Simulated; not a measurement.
# MoSe₂: electron bands

Two layers of MoSe₂, a = 3.280 Å in the plane. These bands were taken from a PBE calculation with spin–orbit coupling by the program (a plane-wave cutoff of 420 eV and 12 × 12 × 1 k-points). Dots are the computed points. Zero is the top of the valence band.

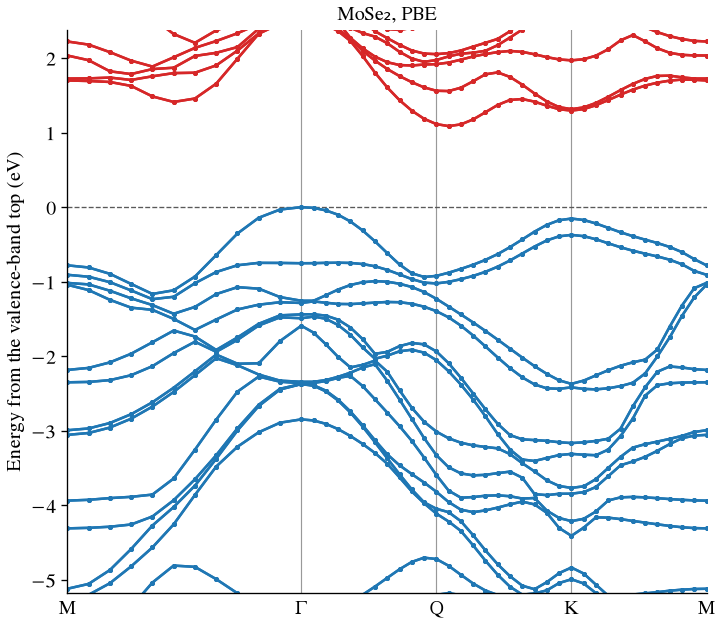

**Where on the path does the valence band peak?** At Γ.

**Where does the lowest empty state lie?** Between Q and K (about 9 % of the way from Q).

**Is the gap on this path direct, and how large is it?** Indirect, 1.09 eV; the smallest vertical gap is 1.45 eV.

Gaps from PBE tend to fall short of measured ones, often by a third or more.

Measured cost: 2.8 min on 4 threads of Arm Neoverse V1, shared host (SCF and bands, PBE+D3(BJ), spin-orbit, MoSe2, 6 atoms, k-mesh 12×12×1, cutoff 420 eV).
